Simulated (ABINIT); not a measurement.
A series of runs on SnO2 (Cassiterite).

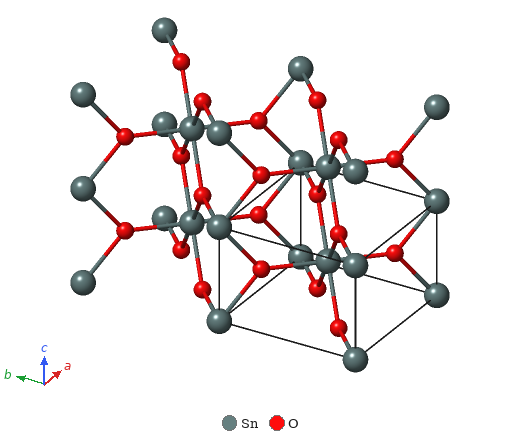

The structure (tin teal, oxygen red). 1×2×2 cells are drawn. Some periodic images of atoms are drawn too.

```xyz
6
Lattice="4.7380 0.0000 0.0000 0.0000 4.7380 0.0000 0.0000 0.0000 3.1865" Properties=species:S:1:pos:R:3 pbc="T T T"
Sn    0.0000    0.0000    0.0000
Sn    2.3690    2.3690    1.5933
O     1.4550    1.4550    0.0000
O     0.9140    3.8240    1.5933
O     3.2830    3.2830    0.0000
O     3.8240    0.9140    1.5933
```

The cell and positions come from the Crystallography Open Database and are kept as given unless a step says otherwise.

G0W0 on PBE (2×2×4 mesh, Godby-Needs plasmon pole), bands and screening cutoff raised together. Program: ABINIT 10.8.3.

| run | 1000 / bands | G0W0 gap (eV) |
| --- | --- | --- |
| 398 bands, screening to 274.8 eV | 2.513 | 2.758 |
| 284 bands, screening to 214.4 eV | 3.521 | 2.720 |
| 203 bands, screening to 164.9 eV | 4.926 | 2.668 |
| 143 bands, screening to 123.5 eV | 6.993 | 2.641 |
| 79 bands, screening to 68.6 eV | 12.66 | 2.714 |

Question: Fit the values against 1000 / bands by a straight line and predict the withheld run, 106 bands, screening to 93.3 eV (1000 / bands = 9.434). How good is the prediction?

Least squares: the means are x = 6.122 and y = 2.700 eV; Σ(x − x̄)(y − ȳ) = -0.183 and Σ(x − x̄)² = 64.7, so the slope is -0.002828.

G0W0: 2.718 −0.00283 x eV, with an r.m.s. residual of 0.040 eV. It predicts 2.691 eV; the run gave 2.652 eV, a miss of −0.039 eV, 33 % of the range of the series. The form is too simple for this series: the cheapest rung is not yet where the law holds.

With all rows in place the slope between neighbours lies between -0.03768 and +0.01923, so the series is no line and its intercept is not to be trusted.

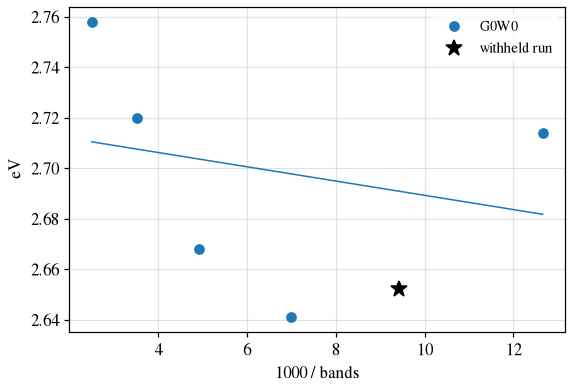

The fit and the withheld run.

Limits: not at the basis limit; no spin-orbit coupling; coarse k mesh.

Wall times in the study that this comes from, which may hold more runs than are used here (ABINIT, PBE, SnO2, 6 atoms, cutoff 42 Ha), all on 8 MPI ranks of Arm Neoverse V1, shared host:

| run | k-mesh | bands | screening cutoff | frequencies | wall time |
| --- | --- | --- | --- | --- | --- |
| SCF | 4×4×6 | – | – | – | 38 s |
| states at fixed density | 2×2×4 | 436 | – | – | 7.5 min |
| screening | 2×2×4 | 79 | 2.5 Ha | plasmon pole | 21 s |
| G0W0 self-energy | 2×2×4 | 79 | 2.5 Ha | plasmon pole | 6.7 s |
| screening | 2×2×4 | 106 | 3.4 Ha | plasmon pole | 32 s |
| G0W0 self-energy | 2×2×4 | 106 | 3.4 Ha | plasmon pole | 9.9 s |
| screening | 2×2×4 | 143 | 4.5 Ha | plasmon pole | 51 s |
| G0W0 self-energy | 2×2×4 | 143 | 4.5 Ha | plasmon pole | 16 s |
| screening | 2×2×4 | 203 | 6.1 Ha | plasmon pole | 1.8 min |
| G0W0 self-energy | 2×2×4 | 203 | 6.1 Ha | plasmon pole | 38 s |
| screening | 2×2×4 | 284 | 7.9 Ha | plasmon pole | 4.8 min |
| G0W0 self-energy | 2×2×4 | 284 | 7.9 Ha | plasmon pole | 2 min |
| screening | 2×2×4 | 398 | 10.1 Ha | plasmon pole | 9.7 min |
| G0W0 self-energy | 2×2×4 | 398 | 10.1 Ha | plasmon pole | 5.8 min |

Each time is that of one step. Some steps read the files of earlier runs, which need not all be listed here.

[Paths, hosts, dates, memory and timing lines, banners, echoed tables and standing remarks are left out of the program output.]

[Logs are printed without paths, hosts, clocks, repeated set-up lines and the standing remarks that a program may print on its own settings, such as how far it seeks lower states.]

[Runs of the session that timed out or met a known fault of the program may be left out.]

[Hosts, paths, dates, database ids (printed as entryN), source tags and the programs' standing remarks are cut or masked in the printed files.]

[G0W0 gaps are taken among the corrected bands and points alone; a level outside them can change the order at an edge.]

[Where the unnamed code stands beside ABINIT at settings called matched, ABINIT's density can come from a denser mesh and the files from another edition; pairs whose starting gaps differed by over 0.03 eV were left out, so agreement reads better than it is.]
